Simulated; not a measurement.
# YNb₆Sn₆: density of states by element and shell

YNb₆Sn₆ in the hexagonal space group P6/mmm, with a = 5.750 Å and c = 9.500 Å. Calculated with the LDA functional (a plane-wave cutoff of 420 eV and 6 × 6 × 4 k-points); the density of states was taken on 12 × 12 × 6 k-points. Zero is the Fermi level.

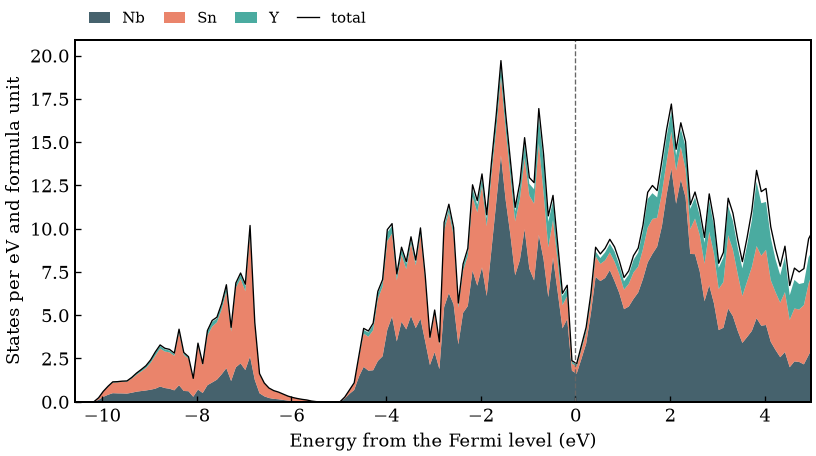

At the Fermi level the density of states is 2.2 states per eV and formula unit, mainly Nb 4d (74 %) with Sn 5p (15 %). The Fermi level lies at a dip of the curve, which within 1.5 eV rises to 17 below and 10 above. From the Fermi level filled states run without a break down to −4.8 eV; the lowest 1 eV of this range is a mix of Sn 5p (47 %), Nb 4d (30 %) and Nb 5s (14 %). In the bands from −4.8 to −0.1 eV the Nb 4d states hold 4.1 electrons per atom, on average at −1.8 eV.

Spin–orbit coupling is left out; with Sn it would split and shift some states.

The run (SCF, bands and DOS, LDA, YNb6Sn6, 13 atoms, k-mesh 6×6×4, cutoff 420 eV, dense mesh 12×12×6) took 47 s on 4 threads of Intel Xeon at 2.60GHz (Ice Lake), shared host.
